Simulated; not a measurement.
# Single-point calculation of C$_{5}$H$_{8}$AlClO$_{3}$

System: C$_{5}$H$_{8}$AlClO$_{3}$, multiplicity 9.
Method: UKS wB97X/x2c-TZVPPall.

Some settings of this run were made unusual or wrong on purpose. The geometry comes from this level: PBE0-D4/def2-TZVP.

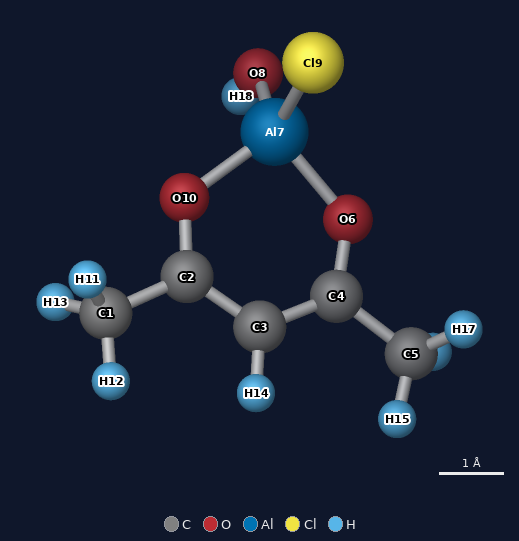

Fig. 1: The structure (ball-and-stick view, seen at a tilt; atoms are numbered from 1 in the order of the input). Sticks mark near contacts.

The input
```yaml
crystal:
  periodic: [false, false, false]
  atoms:
    - {symbol: C, position_ang: [2.069800, -1.215318, -1.296243]}
    - {symbol: C, position_ang: [1.066448, -0.511257, -0.450348]}
    - {symbol: C, position_ang: [-0.208414, -0.229975, -0.940589]}
    - {symbol: C, position_ang: [-1.198023, 0.385163, -0.174400]}
    - {symbol: C, position_ang: [-2.559286, 0.617160, -0.732154]}
    - {symbol: O, position_ang: [-1.022078, 0.776652, 1.027517]}
    - {symbol: Al, position_ang: [0.555380, 0.820050, 1.916440]}
    - {symbol: O, position_ang: [0.476536, 0.143319, 3.465847]}
    - {symbol: Cl, position_ang: [1.320693, 2.782529, 1.820812]}
    - {symbol: O, position_ang: [1.456756, -0.204286, 0.725362]}
    - {symbol: H, position_ang: [2.938767, -0.564673, -1.424990]}
    - {symbol: H, position_ang: [1.672506, -1.491169, -2.270980]}
    - {symbol: H, position_ang: [2.416984, -2.108332, -0.771158]}
    - {symbol: H, position_ang: [-0.449553, -0.528385, -1.950096]}
    - {symbol: H, position_ang: [-2.668423, 0.224392, -1.741094]}
    - {symbol: H, position_ang: [-3.299404, 0.157268, -0.072999]}
    - {symbol: H, position_ang: [-2.759426, 1.691925, -0.733395]}
    - {symbol: H, position_ang: [0.153138, -0.733761, 3.654268]}
basis:
  gaussian: {orbitals: x2c-TZVPPall}
magnetization: {spin_polarized: true, initial_magnetization: 8}
hamiltonian: {xc: {name: wB97X}, pseudopotentials: {relativity: scalar}}
```

Command:
```bash
dft run in.yaml --threads 4 --pin off --events-out ev --progress --plain --max-ram 66560MiB --backend cuda --devices 0, --max-vram 37GiB
```

The program's output
```
Functional definition: wB97X
  name "wB97X"
  cite "Chai & Head-Gordon, J. Chem. Phys. 128, 084106 (2008) doi:10.1063/1.2834918"
  cite "Becke, J. Chem. Phys. 107, 8554 (1997) doi:10.1063/1.475007"
  parameter omega = 0.3/bohr
  parameter cx = 0.157706
  parameter cx1 = 0.726479
  parameter cx2 = 1.04760
  parameter cx3 = -5.70635
  parameter cx4 = 13.2794
  parameter css1 = -4.33879
  parameter css2 = 18.2308
  parameter css3 = -31.7430
  parameter css4 = 17.2901
  parameter cos1 = 2.37031
  parameter cos2 = -11.3995
  parameter cos3 = 6.58405
  parameter cos4 = -3.78132
  # The coefficients of nought are those of the uniform gas.
  exchange = spin_sum(e_x_unif_sr(omega)*poly(b97_u_x, 1 - cx, cx1, cx2, cx3, cx4)) + cx*exact_x_sr(omega)
      + exact_x_lr(omega)
  correlation = spin_sum(e_c_pw_same_spin*poly(b97_u_same, 1, css1, css2, css3, css4))
      + integral(e_c_pw_opposite_spin*poly(b97_u_opposite, 1, cos1, cos2, cos3, cos4))
2389 factors; their error is unknown
545 factors; integrals over basis functions are off by at most 1.0e-5 eV
mean field evaluation 1: about -30589.6033 eV, gradient 6.3e1 eV
mean field evaluation 2: about -30481.2658 eV, gradient 1.5e2 eV
mean field evaluation 4: about -30592.5937 eV, gradient 5.9e1 eV
mean field evaluation 8: about -30612.6143 eV, gradient 1.1e1 eV
mean field evaluation 16: about -30614.7864 eV, gradient 5.7e-1 eV
mean field evaluation 32: about -30615.1771 eV, gradient 2.4e-5 eV
mean field -30615.17712018 eV, -1125.0870074541 hartree, gradient 7.1e-6 eV, S^2 20.026509; 6 other end points of the search recorded, 0 dependent functions left out
reference -30615.17709842 eV, -1125.0870066545 hartree; 50, 42 occupied and 394, 402 virtual orbitals, 2389 factors
Total energy: -30615.17709842 eV, -1125.0870066545 hartree
Relativity: scalar
```

What the run reported

```json
{"quantity": "outcome", "value": "converged"}
{"quantity": "total energy", "value": "−30615.1771 eV"}
{"quantity": "⟨S²⟩", "value": "20.027"}
{"quantity": "SCF solution under orbital rotations", "value": "stable"}
{"quantity": "hardware", "value": "4 CPU threads, shared host"}
{"quantity": "wall time", "value": "35 s (CPU time 45 s)"}
{"quantity": "peak memory", "value": "1.3 GiB"}
```

Diagnosis

A setting was made wrong on purpose: spin. The run converged all the same; its numbers are those of the faulty input and shouldn't be used.

Hardware used: one NVIDIA H100 GPU, with 4 threads of AMD EPYC 7R13. The machine and GPU were shared, and the program was a development build.
